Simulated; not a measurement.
# CH₃FO₂Si: single points with varied inputs, part 2 of 2

Gaussian basis; the settings change from run to run.

## Step 6: B2GP-PLYP/STO-3G

Set apart from the defaults: multiplicity 3.

File in.yaml:

```yaml
crystal:
  periodic: [false, false, false]
  atoms:
    - {symbol: F, position_ang: [-0.685769, 0.851683, 1.785584]}
    - {symbol: C, position_ang: [0.021014, 0.831039, 0.636698]}
    - {symbol: O, position_ang: [0.888663, -0.271045, 0.614909]}
    - {symbol: Si, position_ang: [0.039073, -0.842874, -0.708073]}
    - {symbol: O, position_ang: [-0.822597, 0.568329, -0.452887]}
    - {symbol: H, position_ang: [0.544995, 1.786229, 0.547804]}
    - {symbol: H, position_ang: [-0.703791, -2.106659, -0.510979]}
    - {symbol: H, position_ang: [0.810510, -0.873901, -1.968757]}
basis:
  gaussian: {orbitals: STO-3G}
magnetization: {spin_polarized: true, initial_magnetization: 2}
hamiltonian: {xc: {name: B2GP-PLYP}}
output: {forces: true}
```

On the command line:

```bash
$ dft run in.yaml --threads 2 --pin off --events-out ev --progress --plain --max-ram 4352MiB
```

The program printed:

```text
Functional definition: B2GP-PLYP
  name "B2GP-PLYP"
  cite "Karton, Tarnopolsky, Lamère, Schatz & Martin, J. Phys. Chem. A 112, 12868 (2008) doi:10.1021/jp801805p"
  cite "Becke, Phys. Rev. A 38, 3098 (1988) doi:10.1103/PhysRevA.38.3098"
  cite "Lee, Yang & Parr, Phys. Rev. B 37, 785 (1988) doi:10.1103/PhysRevB.37.785"
  parameter a = 0.65
  parameter c = 0.36
  exchange = (1 - a)*b88_x + a*exact_x
  correlation = (1 - c)*lyp_c + c*(mp2_os + mp2_ss)
434 factors; integrals over basis functions are off by at most 3.4e-5 eV
mean field evaluation 1: about -15540.8305 eV, gradient 2.4e1 eV
mean field evaluation 2: about -15540.9700 eV, gradient 2.4e1 eV
mean field evaluation 4: about -15544.8928 eV, gradient 1.1e0 eV
mean field evaluation 8: about -15544.9236 eV, gradient 1.2e-1 eV
mean field evaluation 16: about -15545.9330 eV, gradient 2.4e0 eV
mean field -15545.97856959 eV, -571.3041749897 hartree, gradient 8.1e-6 eV, S^2 2.006470; 2 other end points of the search recorded, 0 dependent functions left out
9 core orbitals not correlated: weight in the atoms' cores, before any rotation towards them, 0.999 or more for the frozen orbitals, at most 0.000 for the correlated occupied ones
reference -15545.97863985 eV, -571.3041775715 hartree; 16, 14 occupied and 7, 9 virtual orbitals, 434 factors
second order -5.51166524 eV of doubles, -0.00000000 eV of singles
the calculation of the forces begins
Total energy: -15547.96283933 eV, -571.3770955577 hartree
Atom 0 at    -0.685769     0.851683     1.785584 Å, force    -2.050737     0.181310     2.445614 eV/Å
Atom 1 at     0.021014     0.831039     0.636698 Å, force     3.965548     4.124434     5.884078 eV/Å
Atom 2 at     0.888663    -0.271045     0.614909 Å, force     0.554791     0.342230     0.629433 eV/Å
Atom 3 at     0.039073    -0.842874    -0.708073 Å, force     2.236687   -13.651048    -9.003411 eV/Å
Atom 4 at    -0.822597     0.568329    -0.452887 Å, force    -6.497957     7.184895    -1.084540 eV/Å
Atom 5 at     0.544995     1.786229     0.547804 Å, force     0.460021     1.388870    -0.689921 eV/Å
Atom 6 at    -0.703791    -2.106659    -0.510979 Å, force     1.141318     0.565500     0.519640 eV/Å
Atom 7 at     0.810510    -0.873901    -1.968757 Å, force     0.190330    -0.136190     1.299106 eV/Å
Dipole moment:    -0.163742     0.346101    -0.105152 e Å
```

Run time: 3.7 s. Hardware: 2 threads of Intel Xeon Platinum 8375C at 2.90GHz, shared host.

Largest force 16.505 eV/Å, dipole 1.91 D, ⟨S²⟩ 2.006.

## Step 7: B3LYP/aug-pcseg-2

Options: a grid of angular degree 47, D4 dispersion.

in.yaml: that of step 6 with these lines changed.

```diff
@@ -12,5 +12,3 @@
 basis:
-  gaussian: {orbitals: STO-3G}
-magnetization: {spin_polarized: true, initial_magnetization: 2}
-hamiltonian: {xc: {name: B2GP-PLYP}}
-output: {forces: true}
+  gaussian: {orbitals: aug-pcseg-2, final_grid: {core_spheres: 20, valence_spheres: 16, degree: 47}}
+hamiltonian: {xc: {name: B3LYP}, dispersion: d4}
```

Launched as before.

The program printed:

```text
Functional definition: B3LYP
  name "B3LYP"
  cite "Stephens, Devlin, Chabalowski & Frisch, J. Phys. Chem. 98, 11623 (1994) doi:10.1021/j100096a001"
  cite "Becke, Phys. Rev. A 38, 3098 (1988) doi:10.1103/PhysRevA.38.3098"
  cite "Lee, Yang & Parr, Phys. Rev. B 37, 785 (1988) doi:10.1103/PhysRevB.37.785"
  cite "Vosko, Wilk & Nusair, Can. J. Phys. 58, 1200 (1980) doi:10.1139/p80-159"
  parameter a0 = 0.2
  parameter ax = 0.72
  parameter ac = 0.81
  exchange = (1 - a0 - ax)*slater_x + ax*b88_x + a0*exact_x
  correlation = (1 - ac)*vwn_rpa_c + ac*lyp_c
1316 factors; their error is unknown
mean field evaluation 1: about -15773.2919 eV, gradient 6.6e1 eV
mean field evaluation 2: about -15760.5913 eV, gradient 1.1e2 eV
mean field evaluation 4: about -15780.1083 eV, gradient 5.6e0 eV
mean field evaluation 8: about -15780.1480 eV, gradient 5.3e-2 eV
mean field evaluation 16: about -15780.1720 eV, gradient 1.1e-4 eV
mean field -15780.17201773 eV, -579.9106254667 hartree, gradient 8.7e-6 eV, S^2 0.000000; 0 other end points of the search recorded, 0 dependent functions left out
reference -15780.17232338 eV, -579.9106366994 hartree; 24, 24 occupied and 279, 279 virtual orbitals, 1316 factors
Total energy: -15780.41825383 eV, -579.9196744765 hartree
```

Wall time 11 s (2 threads of Intel Xeon Platinum 8375C at 2.90GHz, shared host); peak memory 0.7 GiB.

## Step 8: HSE06/def2-mTZVP

Options: charge -1, multiplicity 2, atoms shaken by 0.03 Å, D3(BJ) dispersion, high accuracy.

File in.yaml:

```yaml
crystal:
  periodic: [false, false, false]
  atoms:
    - {symbol: F, position_ang: [-0.664394, 0.839273, 1.781522]}
    - {symbol: C, position_ang: [-0.010295, 0.834869, 0.632681]}
    - {symbol: O, position_ang: [0.924235, -0.260536, 0.662522]}
    - {symbol: Si, position_ang: [0.036117, -0.867580, -0.731542]}
    - {symbol: O, position_ang: [-0.795691, 0.555436, -0.501757]}
    - {symbol: H, position_ang: [0.560389, 1.820483, 0.522072]}
    - {symbol: H, position_ang: [-0.693681, -2.070037, -0.522280]}
    - {symbol: H, position_ang: [0.806089, -0.893083, -1.956952]}
basis:
  gaussian: {orbitals: def2-mTZVP}
total_charge: -1
magnetization: {spin_polarized: true, initial_magnetization: 1}
hamiltonian: {xc: {name: HSE06}, dispersion: d3bj}
accuracy: high
output: {forces: true}
```

Launched as before.

The program printed:

```text
Functional definition: HSE06
  name "HSE06"
  cite "Heyd, Scuseria & Ernzerhof, J. Chem. Phys. 118, 8207 (2003) doi:10.1063/1.1564060"
  cite "Krukau, Vydrov, Izmaylov & Scuseria, J. Chem. Phys. 125, 224106 (2006) doi:10.1063/1.2404663"
  cite "Heyd & Scuseria, J. Chem. Phys. 120, 7274 (2004) doi:10.1063/1.1668634"
  cite "Ernzerhof & Perdew, J. Chem. Phys. 109, 3313 (1998) doi:10.1063/1.476928"
  cite "Perdew, Burke & Ernzerhof, Phys. Rev. Lett. 77, 3865 (1996) doi:10.1103/PhysRevLett.77.3865"
  parent pbe
  parameter a = 0.25
  parameter omega = 0.11/bohr
  # The whole range is PBE's own exchange, as in plane waves. The composition of these papers is wPBEh.
  exchange = pbe_x - a*pbe_x_sr(omega) + a*exact_x_sr(omega)
  correlation = pbe_c
2346 factors; integrals over basis functions are off by at most 3.7e-9 eV
110 factors; integrals over basis functions are off by at most 2.4e-9 eV
mean field evaluation 1: about -15762.9475 eV, gradient 2.7e1 eV
mean field evaluation 2: about -15758.8185 eV, gradient 4.6e1 eV
mean field evaluation 4: about -15765.6628 eV, gradient 2.2e0 eV
mean field evaluation 8: about -15765.7075 eV, gradient 2.1e-1 eV
mean field evaluation 16: about -15765.7077 eV, gradient 2.3e-4 eV
mean field -15765.70766331 eV, -579.3790702462 hartree, gradient 2.4e-8 eV, S^2 0.752869; 0 other end points of the search recorded, 0 dependent functions left out
the calculation of the forces begins
reference -15765.70766708 eV, -579.3790703848 hartree; 25, 24 occupied and 92, 93 virtual orbitals, 2346 factors
Total energy: -15765.79780926 eV, -579.3823830486 hartree
Atom 0 at    -0.664394     0.839273     1.781522 Å, force    -1.563435     0.377683     1.541377 eV/Å
Atom 1 at    -0.010295     0.834869     0.632681 Å, force     3.293585     0.167459    -1.769612 eV/Å
Atom 2 at     0.924235    -0.260536     0.662522 Å, force    -1.702162     1.579008    -0.555927 eV/Å
Atom 3 at     0.036117    -0.867580    -0.731542 Å, force     1.405237    -1.838749    -0.954850 eV/Å
Atom 4 at    -0.795691     0.555436    -0.501757 Å, force    -0.275177     1.741650     1.913762 eV/Å
Atom 5 at     0.560389     1.820483     0.522072 Å, force    -0.874409    -0.923952     0.243622 eV/Å
Atom 6 at    -0.693681    -2.070037    -0.522280 Å, force    -0.716594    -1.111091     0.247380 eV/Å
Atom 7 at     0.806089    -0.893083    -1.956952 Å, force     0.432954     0.007991    -0.665752 eV/Å
Dipole moment:    -0.038118     0.671919     0.462504 e Å
```

It took 16 s on 2 threads of Intel Xeon Platinum 8375C at 2.90GHz, shared host; peak memory 0.68 GiB.

Largest force 3.743 eV/Å, ⟨S²⟩ 0.753.

## Step 9: BLYP/aug-cc-pVTZ

Set apart from the defaults: atoms shaken by 0.15 Å, density fitting with def2-universal-jkfit, high accuracy.

File in.yaml:

```yaml
crystal:
  periodic: [false, false, false]
  atoms:
    - {symbol: F, position_ang: [-0.820879, 0.621898, 1.582244]}
    - {symbol: C, position_ang: [0.160515, 0.761551, 0.218683]}
    - {symbol: O, position_ang: [1.047667, -0.102326, 0.677518]}
    - {symbol: Si, position_ang: [0.143346, -1.060615, -0.552072]}
    - {symbol: O, position_ang: [-0.666168, 0.506740, -0.370968]}
    - {symbol: H, position_ang: [0.450306, 2.075157, 0.634041]}
    - {symbol: H, position_ang: [-0.492267, -2.198185, -0.306230]}
    - {symbol: H, position_ang: [0.914671, -0.871685, -1.952212]}
basis:
  gaussian: {orbitals: aug-cc-pVTZ, fitting: {mean_field: def2-universal-jkfit}}
hamiltonian: {xc: {name: BLYP}}
accuracy: high
```

The command is unchanged.

The program printed:

```text
Functional definition: BLYP
  name "BLYP"
  cite "Becke, Phys. Rev. A 38, 3098 (1988) doi:10.1103/PhysRevA.38.3098"
  cite "Lee, Yang & Parr, Phys. Rev. B 37, 785 (1988) doi:10.1103/PhysRevB.37.785"
  parameter beta = 0.0042
  parameter a = 0.04918
  parameter b = 0.132
  parameter c = 0.2533
  parameter d = 0.349
  exchange = b88_x(beta = beta)
  correlation = lyp_c(a = a, b = b, c = c, d = d)
488 factors; integrals over basis functions are off by at most 1.1e0 eV
mean field evaluation 1: about -15758.1566 eV, gradient 8.8e1 eV
mean field evaluation 2: about -15378.7302 eV, gradient 3.2e2 eV
mean field evaluation 4: about -15770.2501 eV, gradient 1.3e1 eV
mean field evaluation 8: about -15770.7119 eV, gradient 5.7e-1 eV
mean field evaluation 16: about -15770.7140 eV, gradient 2.8e-4 eV
mean field -15770.71401800 eV, -579.5630503877 hartree, gradient 6.0e-8 eV, S^2 0.000000; 0 other end points of the search recorded, 0 dependent functions left out
reference -15770.71408110 eV, -579.5630527064 hartree; 24, 24 occupied and 279, 279 virtual orbitals, 488 factors
Total energy: -15770.71408110 eV, -579.5630527064 hartree
```

Run time: 14 s. Hardware: 2 threads of Intel Xeon Platinum 8375C at 2.90GHz, shared host; peak memory 0.46 GiB.

## Step 10: revPBE0/def2-SVP

Set apart from the defaults: D3(BJ) dispersion, high accuracy.

File in.yaml:

```yaml
crystal:
  periodic: [false, false, false]
  atoms:
    - {symbol: F, position_ang: [-0.685769, 0.851683, 1.785584]}
    - {symbol: C, position_ang: [0.021014, 0.831039, 0.636698]}
    - {symbol: O, position_ang: [0.888663, -0.271045, 0.614909]}
    - {symbol: Si, position_ang: [0.039073, -0.842874, -0.708073]}
    - {symbol: O, position_ang: [-0.822597, 0.568329, -0.452887]}
    - {symbol: H, position_ang: [0.544995, 1.786229, 0.547804]}
    - {symbol: H, position_ang: [-0.703791, -2.106659, -0.510979]}
    - {symbol: H, position_ang: [0.810510, -0.873901, -1.968757]}
basis:
  gaussian: {orbitals: def2-SVP}
hamiltonian: {xc: {name: revPBE0}, dispersion: d3bj}
accuracy: high
```

Launched as before.

The program printed:

```text
Functional definition: revPBE0
  name "revPBE0"
  cite "Zhang & Yang, Phys. Rev. Lett. 80, 890 (1998) doi:10.1103/PhysRevLett.80.890"
  cite "Adamo & Barone, J. Chem. Phys. 110, 6158 (1999) doi:10.1063/1.478522"
  cite "Perdew, Burke & Ernzerhof, Phys. Rev. Lett. 77, 3865 (1996) doi:10.1103/PhysRevLett.77.3865"
  parameter a = 0.25
  parameter kappa = 1.245
  parameter beta = 0.06672455060314922
  exchange = (1 - a)*pbe_x(kappa = kappa, mu = beta*pi^2/3) + a*exact_x
  correlation = pbe_c(beta = beta)
1994 factors; integrals over basis functions are off by at most 3.5e-9 eV
mean field evaluation 1: about -15756.7295 eV, gradient 5.2e1 eV
mean field evaluation 2: about -15752.5342 eV, gradient 7.1e1 eV
mean field evaluation 4: about -15761.1412 eV, gradient 2.2e0 eV
mean field evaluation 8: about -15761.4062 eV, gradient 2.3e-1 eV
mean field evaluation 16: about -15761.4063 eV, gradient 4.9e-5 eV
mean field -15761.40634491 eV, -579.2209997106 hartree, gradient 3.3e-8 eV, S^2 0.000000; 0 other end points of the search recorded, 0 dependent functions left out
reference -15761.40634757 eV, -579.2209998081 hartree; 24, 24 occupied and 65, 65 virtual orbitals, 1994 factors
Total energy: -15761.72437294 eV, -579.2326870252 hartree
```

Wall time 3.9 s (2 threads of Intel Xeon Platinum 8375C at 2.90GHz, shared host).

## Step 11: The runs in one table

```csv
level,charge,multiplicity,geometry,functions,energy (eV),time
HSE06/x2c-TZVPPall,0,1,shaken,208,-15788.360,5.5 s
LC-wPBE/6-31++G**,1,2,"relaxed, point charge",117,-15752.927,18 s
PBEsol/def2-TZVPD,0,1,relaxed,227,-15727.030,18 s
BLYP/cc-pVDZ,0,1,"relaxed, point charge",89,-15774.183,1.6 s
B2GP-PLYP/STO-3G,0,3,relaxed,32,-15547.963,3.7 s
B3LYP/aug-pcseg-2,0,1,relaxed,303,-15780.418,11 s
HSE06/def2-mTZVP,-1,2,shaken,117,-15765.798,16 s
BLYP/aug-cc-pVTZ,0,1,shaken,303,-15770.714,14 s
revPBE0/def2-SVP,0,1,relaxed,89,-15761.724,3.9 s
```

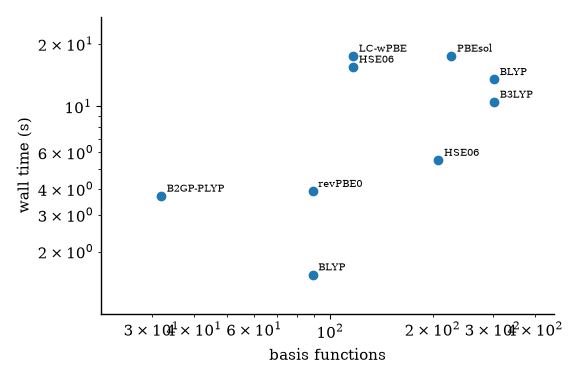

Wall time against the number of basis functions (shared host).

## Step 12: Summary of results

The summary covers parts 1 to 2.

| quantity | value |
| --- | --- |
| runs | 9 |
| quickest | BLYP/cc-pVDZ, 1.6 s |
| slowest | LC-wPBE/6-31++G**, 18 s |
| spread of total energies, same state and geometry | 53.4 eV |

In words: LC-wPBE/6-31++G** took 11 times as long as BLYP/cc-pVDZ. The jobs differ in tasks and options as well as level. Total energies at one charge and spin differ by 53 eV between levels, so only differences within one level mean anything.
